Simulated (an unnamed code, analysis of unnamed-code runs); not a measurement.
## Migration in Zn3SbN3 (Cm): V_N hop (3.2 Å), charge 0

Wanted: path and barrier of a jump of N in Zn3SbN3 (Cm) at charge 0. The case: V_N hop (3.2 Å), in a cell of 56 host atoms with 1 N taken out.

Program: the unnamed code. Level of theory: plane-wave PAW DFT, PBEsol; nudged elastic band between two relaxed defect structures. Results are calculated unless marked as measured.

### Step 1. Starting point

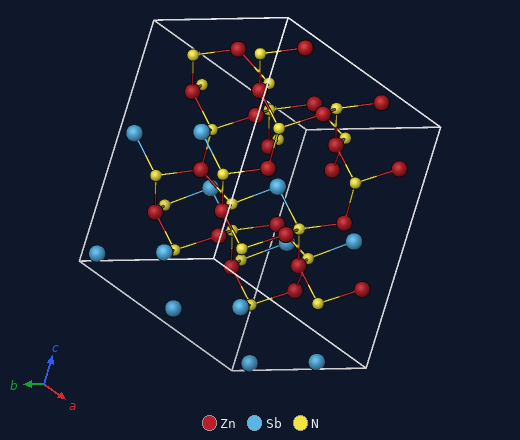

The cell as given, slightly off an axis (zinc red, antimony blue, nitrogen yellow). Bonds to atoms that aren't drawn are left out. Some periodic images of atoms are drawn too.

The cell holds 55 atoms: 24 Zn, 8 Sb and 23 N. Cell: a = 9.402 Å, b = 9.402 Å, c = 11.075 Å, α = 114.5°, β = 114.5°, γ = 88.1°. It derives from Zn3SbN3 (space group Cm). Nearest the centre at fractional (0.472, 0.590, 0.472): Sb4 at 1.29 Å, N20 at 1.58 Å, Zn43 at 2.34 Å, Zn16 at 2.49 Å, N33 at 2.69 Å, Zn52 at 2.71 Å, Zn15 at 2.78 Å, N47 at 2.94 Å.

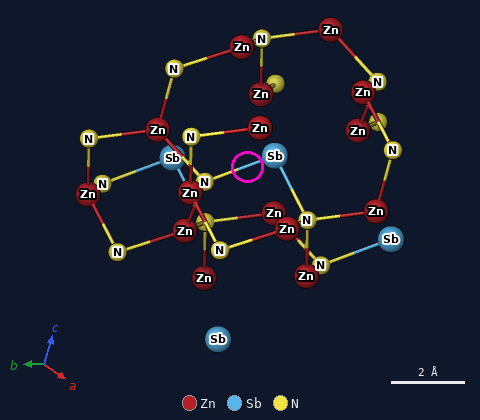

The atoms within 5 Å of the centre. A ring marks the middle of the ideal hop wherever no atom is near it. Bonds to atoms that aren't drawn are left out.

Structure file:

```xyz
55
Lattice="6.7597 -6.5343 0.0061 6.7597 6.5343 0.0061 -6.3964 0.0000 9.0407" Properties=species:S:1:pos:R:3 pbc="T T T"
Zn   -0.4041    0.0000    3.9840
Zn    1.6064   -1.4483    2.1727
Zn    1.6064    1.4483    2.1727
Sb    3.1510    0.0000    4.5261
N    -0.0531    1.7319    3.1623
N    -0.0531   -1.7319    3.1623
N     1.4415    0.0000    0.8548
Zn   -3.6023    0.0000    8.5043
Zn   -1.5918   -1.4483    6.6930
Zn   -1.5918    1.4483    6.6930
Sb   -0.0471    0.0000    9.0464
N    -3.2513    1.7319    7.6827
N    -3.2513   -1.7319    7.6827
N    -1.7566    0.0000    5.3751
Zn    2.9758    3.2672    3.9871
Zn    4.9862    1.8189    2.1758
Zn    4.9862    4.7155    2.1758
Sb    6.5309    3.2672    4.5292
N     3.3267    4.9991    3.1654
N     3.3267    1.5352    3.1654
N     4.8214    3.2672    0.8578
Zn   -0.2224    3.2672    8.5074
Zn    1.7880    1.8189    6.6961
Zn    1.7880    4.7155    6.6961
Sb    3.3327    3.2672    9.0495
N     0.1286    4.9991    7.6857
N     0.1286    1.5352    7.6857
N     1.6232    3.2672    5.3782
Zn    2.9758   -3.2672    3.9871
Zn    4.9862   -4.7155    2.1758
Zn    4.9862   -1.8189    2.1758
Sb    6.5309   -3.2672    4.5292
N     3.3267   -1.5352    3.1654
N     3.3267   -4.9991    3.1654
N     4.8214   -3.2672    0.8578
Zn   -0.2224   -3.2672    8.5074
Zn    1.7880   -4.7155    6.6961
Zn    1.7880   -1.8189    6.6961
Sb    3.3327   -3.2672    9.0495
N     0.1286   -1.5352    7.6857
N     0.1286   -4.9991    7.6857
N     1.6232   -3.2672    5.3782
Zn    6.3557    0.0000    3.9901
Zn    8.3661   -1.4483    2.1788
Zn    8.3661    1.4483    2.1788
Sb    9.9108    0.0000    4.5322
N     6.7066    1.7319    3.1684
N     6.7066   -1.7319    3.1684
N     8.2013    0.0000    0.8609
Zn    3.1575    0.0000    8.5105
Zn    5.1679   -1.4483    6.6992
Zn    5.1679    1.4483    6.6992
Sb    6.7126    0.0000    9.0526
N     3.5084    1.7319    7.6888
N     3.5084   -1.7319    7.6888
```

The cell's shortest repeat is 9.4 Å.

### Step 2. Relaxation of the start point, charge 0

The ends come first: from an unrelaxed start the top is counted from too high an energy, and the barrier comes out too low. Small random displacements break the symmetry of the ideal sites, so that the defect can distort if it gains by it. The cell holds an odd number of electrons, so the run is spin-polarised with the moment held at 1 μB.

q0_M1.start/input.yaml reads:

```yaml
crystal:
  lattice:
    - [6.75971426, -6.53433939, 0.00612541]
    - [6.75971426, 6.53433939, 0.00612541]
    - [-6.39637934, 0.0, 9.04065438]
  atoms:
    - { symbol: Zn, position: [0.17849326, 0.17849326, 0.44043488] }
    - { symbol: Zn, position: [0.34319894, 0.12155238, 0.24001245] }
    - { symbol: Zn, position: [0.12155238, 0.34319894, 0.24001245] }
    - { symbol: Sb, position: [0.46963901, 0.46963901, 0.50000293] }
    - { symbol: "N", position: [0.02893677, 0.29398648, 0.34957044] }
    - { symbol: "N", position: [0.29398648, 0.02893677, 0.34957044] }
    - { symbol: "N", position: [0.15126316, 0.15126316, 0.09434241] }
    - { symbol: Zn, position: [0.17849326, 0.17849326, 0.94043488] }
    - { symbol: Zn, position: [0.34319894, 0.12155238, 0.74001245] }
    - { symbol: Zn, position: [0.12155238, 0.34319894, 0.74001245] }
    - { symbol: Sb, position: [0.46963901, 0.46963901, 1.00000293] }
    - { symbol: "N", position: [0.02893677, 0.29398648, 0.84957044] }
    - { symbol: "N", position: [0.29398648, 0.02893677, 0.84957044] }
    - { symbol: "N", position: [0.15126316, 0.15126316, 0.59434241] }
    - { symbol: Zn, position: [0.17849326, 0.67849326, 0.44043488] }
    - { symbol: Zn, position: [0.34319894, 0.62155238, 0.24001245] }
    - { symbol: Zn, position: [0.12155238, 0.84319894, 0.24001245] }
    - { symbol: Sb, position: [0.46963901, 0.96963901, 0.50000293] }
    - { symbol: "N", position: [0.02893677, 0.79398648, 0.34957044] }
    - { symbol: "N", position: [0.29398648, 0.52893677, 0.34957044] }
    - { symbol: "N", position: [0.15126316, 0.65126316, 0.09434241] }
    - { symbol: Zn, position: [0.17849326, 0.67849326, 0.94043488] }
    - { symbol: Zn, position: [0.34319894, 0.62155238, 0.74001245] }
    - { symbol: Zn, position: [0.12155238, 0.84319894, 0.74001245] }
    - { symbol: Sb, position: [0.46963901, 0.96963901, 1.00000293] }
    - { symbol: "N", position: [0.02893677, 0.79398648, 0.84957044] }
    - { symbol: "N", position: [0.29398648, 0.52893677, 0.84957044] }
    - { symbol: "N", position: [0.15126316, 0.65126316, 0.59434241] }
    - { symbol: Zn, position: [0.67849326, 0.17849326, 0.44043488] }
    - { symbol: Zn, position: [0.84319894, 0.12155238, 0.24001245] }
    - { symbol: Zn, position: [0.62155238, 0.34319894, 0.24001245] }
    - { symbol: Sb, position: [0.96963901, 0.46963901, 0.50000293] }
    - { symbol: "N", position: [0.52893677, 0.29398648, 0.34957044] }
    - { symbol: "N", position: [0.79398648, 0.02893677, 0.34957044] }
    - { symbol: "N", position: [0.65126316, 0.15126316, 0.09434241] }
    - { symbol: Zn, position: [0.67849326, 0.17849326, 0.94043488] }
    - { symbol: Zn, position: [0.84319894, 0.12155238, 0.74001245] }
    - { symbol: Zn, position: [0.62155238, 0.34319894, 0.74001245] }
    - { symbol: Sb, position: [0.96963901, 0.46963901, 1.00000293] }
    - { symbol: "N", position: [0.52893677, 0.29398648, 0.84957044] }
    - { symbol: "N", position: [0.79398648, 0.02893677, 0.84957044] }
    - { symbol: "N", position: [0.65126316, 0.15126316, 0.59434241] }
    - { symbol: Zn, position: [0.67849326, 0.67849326, 0.44043488] }
    - { symbol: Zn, position: [0.84319894, 0.62155238, 0.24001245] }
    - { symbol: Zn, position: [0.62155238, 0.84319894, 0.24001245] }
    - { symbol: Sb, position: [0.96963901, 0.96963901, 0.50000293] }
    - { symbol: "N", position: [0.52893677, 0.79398648, 0.34957044] }
    - { symbol: "N", position: [0.79398648, 0.52893677, 0.34957044] }
    - { symbol: "N", position: [0.65126316, 0.65126316, 0.09434241] }
    - { symbol: Zn, position: [0.67849326, 0.67849326, 0.94043488] }
    - { symbol: Zn, position: [0.84319894, 0.62155238, 0.74001245] }
    - { symbol: Zn, position: [0.62155238, 0.84319894, 0.74001245] }
    - { symbol: Sb, position: [0.96963901, 0.96963901, 1.00000293] }
    - { symbol: "N", position: [0.52893677, 0.79398648, 0.84957044] }
    - { symbol: "N", position: [0.79398648, 0.52893677, 0.84957044] }
basis:
  ecutwfc: 420
  xc_grid: 2
hamiltonian:
  xc: pbesol
kpoints:
  mp_grid: { grid: [1, 1, 1], shift: [0.25, 0.25, 0.25] }
magnetization:
  spin_polarized: true
  initial_magnetization: 1
  spin_locking: { lock_magnetization: hard }
scf:
  occupations: { method: fixed }
  max_iter: 100
output:
  forces: true
relax:
  f_tol: 0.02
  max_steps: 70
  random_displacement: { amplitude: 0.03, seed: 1693 }
```

Started as:

```
dft run input.yaml --threads 32 --pin off --max-ram 84787MiB --backend cuda --events-out ev --progress --plain --runs-dir out --max-vram 78GiB
```

What it wrote:

```text
[...]
Engine: dft, aarch64-unknown-linux-gnu
[...]
Pseudopotential: Zn, paw, valence charge 12, recommended cutoff 420 eV (normal), Zn.paw
Pseudopotential: Sb, paw, valence charge 15, recommended cutoff 420 eV (normal), Sb.paw
Pseudopotential: N, paw, valence charge 5, recommended cutoff 420 eV (normal), N.paw
Functional definition: PBEsol
[...]
Crystal: 55 atoms, lattice volume = 799.168 Å³
Basis set: ecut = 420 eV, 15649 PW (Γ), exchange–correlation on 128×128×150 points (8 copies of the dense FFT grid, shifted against one another)
Bands: 317, of which v1, the nominal top of the filled ones, is band 262 counted from 1 (261 counted from 0)
[...]
k-points: 1
[...]
SCF iter  10: F=-138706.018636 eV  HF=-138706.018645 eV  |F-HF|=8.89e-6  |Δ(HF+E_count)|=   3.61e-6  Δρ=1.77e-5 (↑1.77e-5 ↓1.77e-5)  dr2=7.91e-6  dr2_m=1.18e-9  M=1.000 μB ∫|m|=1.075 μB  ethr=1.91e-9  [...]
SCF 1 converged in 10 iterations: F = -138706.018636 eV  dr2 = 7.91e-6
[...]
relax step   1: F+E_penalty+E_count = -138706.01863572 eV  Δ(F+E_penalty+E_count) = +0.000e0 eV  max|allowed force component| = 1.019e0 eV/Å  Δτ_max = 0.0000 Å  (10 SCF iters, dr2 threshold 1.00e-5 eV [...]
[...]
SCF 2 converged in 7 iterations: F = -138706.430345 eV  dr2 = 8.12e-6
[...]
SCF 6 converged in 7 iterations: F = -138706.641421 eV  dr2 = 4.27e-8
relax step   6: F+E_penalty+E_count = -138706.64142134 eV  Δ(F+E_penalty+E_count) = -1.133e-3 eV  max|allowed force component| = 1.194e-2 eV/Å  Δτ_max = 0.0094 Å  (7 SCF iters, accepted)
SCF converged after 7 iterations
[...]
--- Relaxed structure (6 steps of the walk, 6 accepted, 0 SCFs on fresh bases) ---
[...]
```

Run time: 4.2 s. Hardware: 1 × NVIDIA GB200 with 32 threads of Arm Neoverse V2, shared host; peak memory 1.4 GiB; 18 s of CPU time.

The steps of the relaxation:

```tsv
step	energy less that of the first step (eV)	largest force component (eV/Å)
1	0.0000	1.0188
2	-0.4117	0.4561
3	-0.5673	0.3039
4	-0.6080	0.2682
5	-0.6217	0.0548
6	-0.6228	0.0119
```

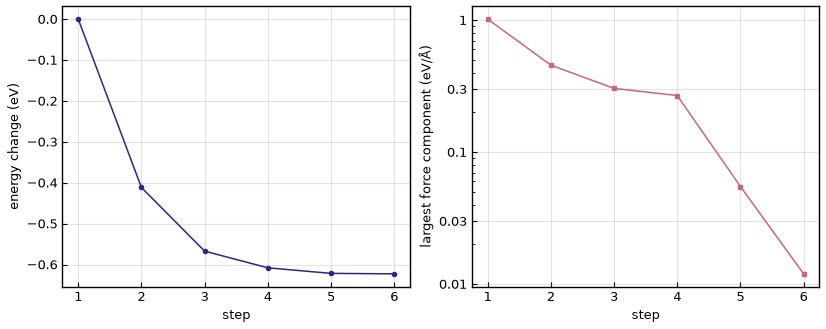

Energy and largest force along the relaxation.

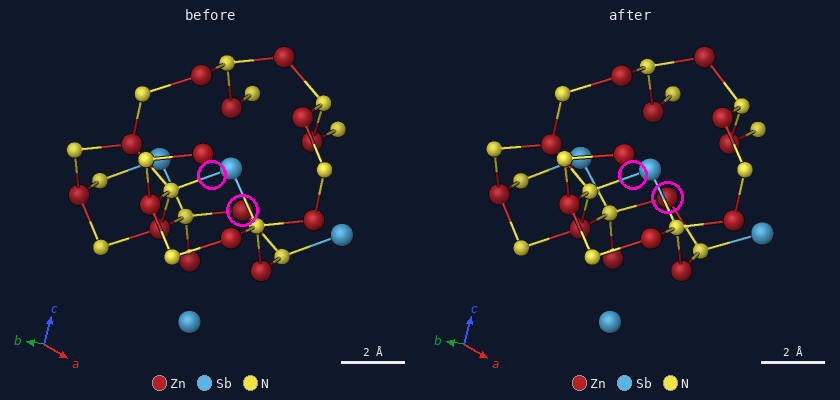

Before and after: the atoms that start within 5 Å of the centre. Zn43, which moves most, is ringed if it is among them. A ring with no atom in it marks the middle of the ideal hop. Bonds to atoms that aren't drawn are left out.

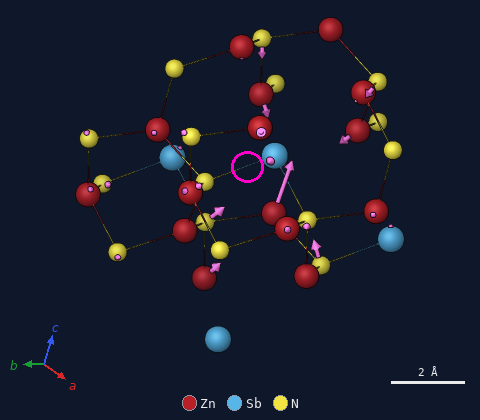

Displacements in the relaxation from the typed sites near the centre, exaggerated, the mean shift taken out; the longest in the cell stands for 0.44 Å. A ring marks the middle of the ideal hop wherever no atom is near it. Bonds to atoms that aren't drawn are left out.

The atoms that moved most (Å, from the sites as typed, ahead of the random displacement, the mean shift of all atoms taken out):

```tsv
atom	dx	dy	dz	length
Zn43	-0.175	0.001	0.404	0.440
N48	-0.100	0.105	0.128	0.193
N47	-0.099	-0.104	0.126	0.191
Zn44	-0.092	0.072	0.098	0.152
Zn45	-0.091	-0.072	0.096	0.151
Zn51	0.073	0.085	-0.093	0.146
Zn52	0.073	-0.082	-0.095	0.145
N54	0.059	-0.042	-0.106	0.128
```

Neighbours of N20 at the end:

```tsv
atom	distance (Å)
Zn15	1.944
Zn16	1.959
Zn3	1.979
Sb4	2.073
N33	3.110
N21	3.249
N28	3.292
N7	3.296
N47	3.329
```

Read from the output:

```yaml
free_energy: -138706.6414 eV
total_moment: 1 μB
integral_of_the_absolute_spin_density: 1.084 μB
spin_contamination: 0.001813
r_m_s_move_of_the_farther_half_of_the_atoms: 0.05965 Å
largest_move_from_the_ideal_geometry_of_this_structure_a_common_shift_of_the_far_atoms_taken_out: 0.4521 Å
```

The relaxation gained 0.623 eV and ended with a largest force component of 0.012 eV/Å.

(Continued in part 2 of 3.)

[Logs are printed without paths, hosts, clocks, repeated set-up lines and the standing remarks that a program may print on its own settings, such as how far it seeks lower states.]

[Hosts, paths, dates, database ids (printed as entryN), source tags and the programs' standing remarks are cut or masked in the printed files.]
